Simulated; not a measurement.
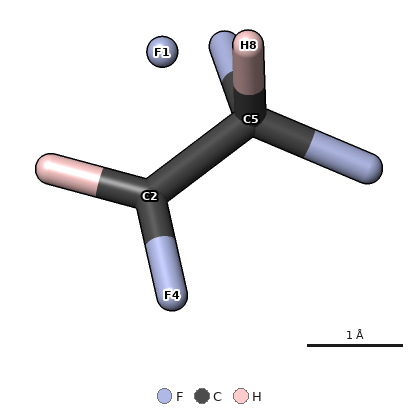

*The structure as given in the input (stick view, seen at a tilt; atoms are numbered from 1 in the order of the input).*

Bond lengths as drawn: C–C 1.42 Å, C–F 1.30 to 1.34 Å and C–H 1.08 to 1.30 Å.

**Run report: C2H2F4, geometry relaxation**

C2H2F4, computed with RKS PBE0-D4/def2-SVP.

The input holds or restrains some coordinates. Figures and captions count atoms from 1; the log counts them from 0 in places.

**Input**
```yaml
crystal:
  periodic: [false, false, false]
  atoms:
    - {symbol: F, position_ang: [-1.737600, -0.426400, 0.642200]}
    - {symbol: C, position_ang: [0.222600, -0.714200, -0.382100]}
    - {symbol: H, position_ang: [-0.332300, -0.988500, -1.270500]}
    - {symbol: F, position_ang: [0.655900, -1.692500, 0.349300]}
    - {symbol: C, position_ang: [0.363700, 0.639500, 0.036700]}
    - {symbol: F, position_ang: [1.305500, 0.969000, 0.927400]}
    - {symbol: F, position_ang: [0.317900, 1.577400, -0.922600]}
    - {symbol: H, position_ang: [-0.795600, 0.635800, 0.619700]}
basis:
  gaussian: {orbitals: def2-SVP}
hamiltonian: {xc: pbe0, dispersion: d4}
relax: {f_tol: 0.04, max_steps: 150, escape_saddle: false, constraints: [{distance: [0, 7]}, {distance: [0, 1]}, {distance: [4, 7]}]}
```

Launched with:
```bash
dft run in.yaml --threads 4 --pin off --events-out ev --progress --plain --max-ram 9574MiB
```

**The program's output**
```
Functional definition: PBE0
  name "PBE0"
  cite "Adamo & Barone, J. Chem. Phys. 110, 6158 (1999) doi:10.1063/1.478522"
  cite "Perdew, Burke & Ernzerhof, Phys. Rev. Lett. 77, 3865 (1996) doi:10.1103/PhysRevLett.77.3865"
  parent pbe
  parameter a = 0.25
  parameter kappa = 0.804
  parameter beta = 0.06672455060314922
  exchange = (1 - a)*pbe_x(kappa = kappa, mu = beta*pi^2/3) + a*exact_x
  correlation = pbe_c(beta = beta)
1004 factors; integrals over basis functions are off by at most 3.5e-4 eV
mean field evaluation 1: about -12943.3222 eV, gradient 4.6e1 eV
mean field evaluation 2: about -12898.7064 eV, gradient 1.5e2 eV
mean field evaluation 4: about -12946.9316 eV, gradient 8.2e0 eV
mean field evaluation 8: about -12947.0781 eV, gradient 4.6e-1 eV
mean field evaluation 16: about -12947.0786 eV, gradient 2.1e-4 eV
mean field -12947.07861312 eV, -475.7963631869 hartree, gradient 2.6e-5 eV, S^2 0.000000; 0 other end points of the search recorded, 0 dependent functions left out
the calculation of the forces begins
reference -12947.07862686 eV, -475.7963636922 hartree; 25, 25 occupied and 69, 69 virtual orbitals, 1004 factors
relax step   1: F+E_penalty+E_count = -12947.17654218 eV  Δ(F+E_penalty+E_count) = +0.000e0 eV  max|allowed force component| = 1.681e0 eV/Å  Δτ_max = 0.0000 Å  (30 SCF iters, accepted)
  distance F 0 - H 7 held at 1.419908 Å   reaction = +1.2767e0 eV/Å
  distance F 0 - C 1 held at 2.230337 Å   reaction = +8.7918e-1 eV/Å
  distance C 4 - H 7 held at 1.297644 Å   reaction = +5.5651e-1 eV/Å
these checks for a lower state are left out or cut short: starts, cluster_reference, orbital_swaps, neighbouring_geometries, increment
1004 factors; integrals over basis functions are off by at most 3.4e-4 eV
mean field -12947.20023768 eV, -475.8008328073 hartree, gradient 1.0e-5 eV, S^2 0.000000; 0 other end points of the search recorded, 0 dependent functions left out
the calculation of the forces begins
reference -12947.20025135 eV, -475.8008333095 hartree; 25, 25 occupied and 69, 69 virtual orbitals, 1004 factors
relax step   2: F+E_penalty+E_count = -12947.29784073 eV  Δ(F+E_penalty+E_count) = -1.213e-1 eV  max|allowed force component| = 7.544e-1 eV/Å  Δτ_max = 0.0795 Å  (34 SCF iters, accepted)
  distance F 0 - H 7 held at 1.419908 Å   reaction = +1.0901e0 eV/Å
  distance F 0 - C 1 held at 2.230337 Å   reaction = +8.7817e-1 eV/Å
  distance C 4 - H 7 held at 1.297644 Å   reaction = +3.9439e-1 eV/Å
these checks for a lower state are left out or cut short: starts, cluster_reference, orbital_swaps, neighbouring_geometries, increment
1004 factors; integrals over basis functions are off by at most 3.4e-4 eV
mean field evaluation 32: about -12947.2164 eV, gradient 2.1e-5 eV
mean field -12947.21644340 eV, -475.8014283565 hartree, gradient 2.0e-5 eV, S^2 0.000000; 0 other end points of the search recorded, 0 dependent functions left out
the calculation of the forces begins
reference -12947.21645709 eV, -475.8014288594 hartree; 25, 25 occupied and 69, 69 virtual orbitals, 1004 factors
relax step   3: F+E_penalty+E_count = -12947.31415623 eV  Δ(F+E_penalty+E_count) = -1.632e-2 eV  max|allowed force component| = 4.684e-1 eV/Å  Δτ_max = 0.0455 Å  (33 SCF iters, accepted)
  distance F 0 - H 7 held at 1.419908 Å   reaction = +1.0417e0 eV/Å
  distance F 0 - C 1 held at 2.230337 Å   reaction = +1.0620e0 eV/Å
  distance C 4 - H 7 held at 1.297644 Å   reaction = +2.8129e-1 eV/Å
these checks for a lower state are left out or cut short: starts, cluster_reference, orbital_swaps, neighbouring_geometries, increment
1004 factors; integrals over basis functions are off by at most 3.4e-4 eV
mean field -12947.21696126 eV, -475.8014473873 hartree, gradient 1.7e-5 eV, S^2 0.000000; 0 other end points of the search recorded, 0 dependent functions left out
the calculation of the forces begins
reference -12947.21697492 eV, -475.8014478895 hartree; 25, 25 occupied and 69, 69 virtual orbitals, 1004 factors
relax step   4: F+E_penalty+E_count = -12947.31482461 eV  Δ(F+E_penalty+E_count) = -6.684e-4 eV  max|allowed force component| = 2.438e-1 eV/Å  Δτ_max = 0.0496 Å  (33 SCF iters, accepted)
  distance F 0 - H 7 held at 1.419908 Å   reaction = +1.0603e0 eV/Å
  distance F 0 - C 1 held at 2.230337 Å   reaction = +1.1070e0 eV/Å
  distance C 4 - H 7 held at 1.297644 Å   reaction = +4.9984e-1 eV/Å
these checks for a lower state are left out or cut short: starts, cluster_reference, orbital_swaps, neighbouring_geometries, increment
1004 factors; integrals over basis functions are off by at most 3.4e-4 eV
mean field -12947.22150534 eV, -475.8016143792 hartree, gradient 2.0e-5 eV, S^2 0.000000; 0 other end points of the search recorded, 0 dependent functions left out
the calculation of the forces begins
reference -12947.22151901 eV, -475.8016148818 hartree; 25, 25 occupied and 69, 69 virtual orbitals, 1004 factors
relax step   5: F+E_penalty+E_count = -12947.31931277 eV  Δ(F+E_penalty+E_count) = -4.488e-3 eV  max|allowed force component| = 1.123e-1 eV/Å  Δτ_max = 0.0318 Å  (33 SCF iters, accepted)
  distance F 0 - H 7 held at 1.419908 Å   reaction = +1.0719e0 eV/Å
  distance F 0 - C 1 held at 2.230337 Å   reaction = +1.0593e0 eV/Å
  distance C 4 - H 7 held at 1.297644 Å   reaction = +4.9798e-1 eV/Å
these checks for a lower state are left out or cut short: starts, cluster_reference, orbital_swaps, neighbouring_geometries, increment
1004 factors; integrals over basis functions are off by at most 3.4e-4 eV
mean field -12947.22212238 eV, -475.8016370553 hartree, gradient 1.8e-5 eV, S^2 0.000000; 0 other end points of the search recorded, 0 dependent functions left out
the calculation of the forces begins
reference -12947.22213603 eV, -475.8016375567 hartree; 25, 25 occupied and 69, 69 virtual orbitals, 1004 factors
relax step   6: F+E_penalty+E_count = -12947.31993919 eV  Δ(F+E_penalty+E_count) = -6.264e-4 eV  max|allowed force component| = 1.868e-2 eV/Å  Δτ_max = 0.0099 Å  (34 SCF iters, accepted)
  distance F 0 - H 7 held at 1.419908 Å   reaction = +1.0651e0 eV/Å
  distance F 0 - C 1 held at 2.230337 Å   reaction = +1.0553e0 eV/Å
  distance C 4 - H 7 held at 1.297644 Å   reaction = +5.0271e-1 eV/Å
1004 factors; integrals over basis functions are off by at most 3.4e-4 eV
mean field evaluation 64: about -12947.2218 eV, gradient 3.8e-1 eV
```

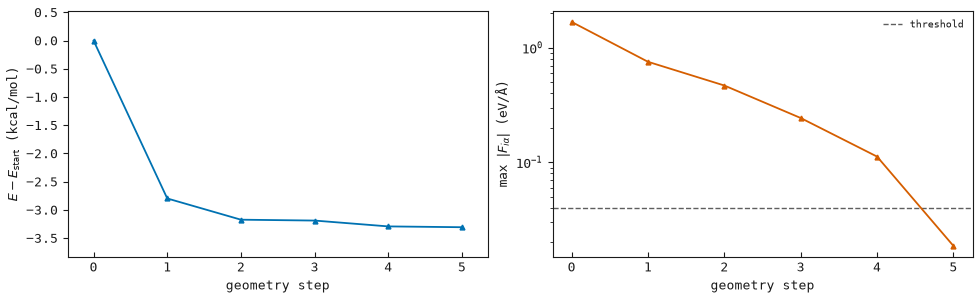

*Progress of the restrained relaxation, step by step (the first geometry is step 0 here and step 1 in the log).*

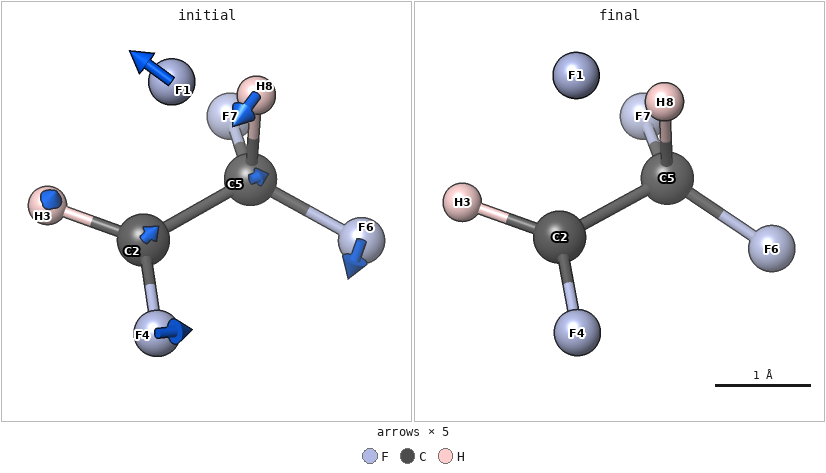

*Before (left) and after (right) the restrained relaxation, at one scale (ball-and-stick view, seen at a tilt). The blue arrows give the displacements, magnified 5 times.*

The energy falls by 3.31 kcal/mol in 5 geometry steps. Largest force component left free by the constraints: 1.7 eV/Å at the start, 0.019 eV/Å at the end. The atom that moves furthest after the best rigid fit is F1 (0.11 Å). Largest moves by element: F 0.11 Å, H 0.10 Å, C 0.05 Å. Among the contacts that change: C2–F4 1.296 → 1.276 Å, C2–H3 1.083 → 1.094 Å, C2–C5 1.424 → 1.435 Å, C5–F6 1.337 → 1.329 Å. Among the angles that change: C2–C5–H8 92.3° → 84.8°, F6–C5–H8 109.3° → 114.9°, F7–C5–H8 107.0° → 111.0°. (Atoms are counted from 1 in the order of the input.)

```
mean field -12947.22212238 eV, -475.8016370553 hartree, gradient 1.8e-5 eV, S^2 0.000000; 1 other end points of the search recorded, 0 dependent functions left out
the calculation of the forces begins
reference -12947.22213603 eV, -475.8016375567 hartree; 25, 25 occupied and 69, 69 virtual orbitals, 1004 factors
Total energy: -12947.31995284 eV, -475.8052322581 hartree
Atom 0 at    -1.817988    -0.434125     0.563654 Å, force     1.729785     0.609708    -0.389064 eV/Å
Atom 1 at     0.201298    -0.685843    -0.349322 Å, force    -0.960791     0.132859     0.420707 eV/Å
Atom 2 at    -0.377395    -0.988089    -1.226698 Å, force     0.003281    -0.012515     0.005829 eV/Å
Atom 3 at     0.700748    -1.612978     0.371712 Å, force    -0.004566     0.015619    -0.006120 eV/Å
Atom 4 at     0.375566     0.679617     0.054482 Å, force    -0.435841    -0.060082     0.238164 eV/Å
Atom 5 at     1.380160     0.924267     0.889638 Å, force     0.002173    -0.005017     0.003579 eV/Å
Atom 6 at     0.320745     1.580957    -0.924404 Å, force    -0.007698    -0.006017    -0.005621 eV/Å
Atom 7 at    -0.783034     0.536294     0.621038 Å, force    -0.326343    -0.674556    -0.267474 eV/Å
Dipole moment:     0.555999    -0.176339    -0.434461 e Å
```

**Trajectory as extended XYZ (Å, eV, eV/Å), 6 frames, from step=1 to step=6**
```
8
Properties=species:S:1:pos:R:3:forces:R:3 step=1 energy=-12947.17654
F    -1.7376   -0.4264    0.6422    1.1621   0.7030  -0.3943
C     0.2226   -0.7142   -0.3821   -0.7654  -0.5144   1.4605
H    -0.3323   -0.9885   -1.2705   -0.1671  -0.0941  -0.3612
F     0.6559   -1.6925    0.3493   -0.0766   0.8774  -0.5353
C     0.3637    0.6395    0.0367   -0.0317   1.6791   0.6734
F     1.3055    0.9690    0.9274    0.0102  -0.5456  -0.2232
F     0.3179    1.5774   -0.9226    0.0712  -0.4717  -0.1657
H    -0.7956    0.6358    0.6197   -0.2026  -1.6338  -0.4542
8
Properties=species:S:1:pos:R:3:forces:R:3 step=2 energy=-12947.29784
F    -1.8121   -0.4370    0.6212    1.7659   0.5882  -0.5205
C     0.1835   -0.6880   -0.3427   -0.4849  -0.4904   0.5852
H    -0.3475   -0.9720   -1.2532   -0.1494  -0.0149   0.0144
F     0.7024   -1.6441    0.3465   -0.3166   0.5213  -0.1924
C     0.3676    0.6693    0.0525   -0.1735   0.7202   0.3634
F     1.3556    0.9485    0.9084   -0.2434  -0.3054  -0.1792
F     0.3487    1.5666   -0.9441   -0.1060  -0.2857   0.1519
H    -0.7980    0.5568    0.6115   -0.2920  -0.7333  -0.2228
8
Properties=species:S:1:pos:R:3:forces:R:3 step=3 energy=-12947.31416
F    -1.8083   -0.4556    0.5947    1.7472   0.6975  -0.4548
C     0.2003   -0.6785   -0.3489   -0.9542  -0.3623   0.4745
H    -0.3852   -0.9718   -1.2277    0.0639   0.0358   0.0538
F     0.6925   -1.6244    0.3610   -0.0630   0.2626  -0.1145
C     0.3746    0.6813    0.0539   -0.1420   0.2801   0.1475
F     1.3666    0.9399    0.9055   -0.1777  -0.1153  -0.0900
F     0.3512    1.5736   -0.9422   -0.0890  -0.1154   0.1667
H    -0.7916    0.5356    0.6038   -0.3852  -0.6831  -0.1833
8
Properties=species:S:1:pos:R:3:forces:R:3 step=4 energy=-12947.31482
F    -1.8122   -0.4374    0.5745    1.7275   0.6363  -0.4204
C     0.2056   -0.6846   -0.3430   -1.1699   0.0237   0.2116
H    -0.3528   -0.9680   -1.2449    0.0564  -0.0292   0.1525
F     0.6767   -1.6251    0.3785    0.0631   0.0740  -0.0110
C     0.3764    0.6799    0.0579   -0.4257  -0.0861   0.2571
F     1.3867    0.9269    0.8873   -0.0595   0.0916  -0.0583
F     0.3026    1.5689   -0.9340    0.1160  -0.0032   0.0980
H    -0.7829    0.5395    0.6238   -0.3080  -0.7070  -0.2295
8
Properties=species:S:1:pos:R:3:forces:R:3 step=5 energy=-12947.31931
F    -1.8161   -0.4369    0.5688    1.7333   0.6227  -0.3952
C     0.2026   -0.6849   -0.3466   -1.0175   0.1088   0.3225
H    -0.3769   -0.9798   -1.2279    0.0329   0.0011   0.0499
F     0.6968   -1.6188    0.3674    0.0264   0.0044   0.0431
C     0.3772    0.6800    0.0562   -0.4536  -0.0704   0.2036
F     1.3774    0.9306    0.8942    0.0047   0.0008  -0.0121
F     0.3222    1.5738   -0.9311    0.0126   0.0070   0.0409
H    -0.7830    0.5360    0.6191   -0.3387  -0.6744  -0.2525
8
Properties=species:S:1:pos:R:3:forces:R:3 step=6 energy=-12947.31994
F    -1.8180   -0.4341    0.5637    1.7298   0.6097  -0.3891
C     0.2013   -0.6858   -0.3493   -0.9608   0.1329   0.4207
H    -0.3774   -0.9881   -1.2267    0.0033  -0.0125   0.0058
F     0.7007   -1.6130    0.3717   -0.0046   0.0156  -0.0061
C     0.3756    0.6796    0.0545   -0.4358  -0.0601   0.2382
F     1.3802    0.9243    0.8896    0.0022  -0.0050   0.0036
F     0.3207    1.5810   -0.9244   -0.0077  -0.0060  -0.0056
H    -0.7830    0.5363    0.6210   -0.3263  -0.6746  -0.2675
```

**Results in brief**

- outcome: converged under the restraints of the input
- total energy: −12947.3200 eV
- mean-field energy: −12947.2221 eV
- dispersion energy: −0.0978 eV
- SCF solution under orbital rotations: stable
- largest force (length of the vector) at the end, held atoms and coordinates included: 1.875 eV/Å
- dipole moment: 3.49 D
- hardware: 4 threads of Arm Neoverse V1, 23 GiB of memory available, shared host
- wall time: 8.5 s (CPU time 30 s)
- peak memory: 0.2 GiB
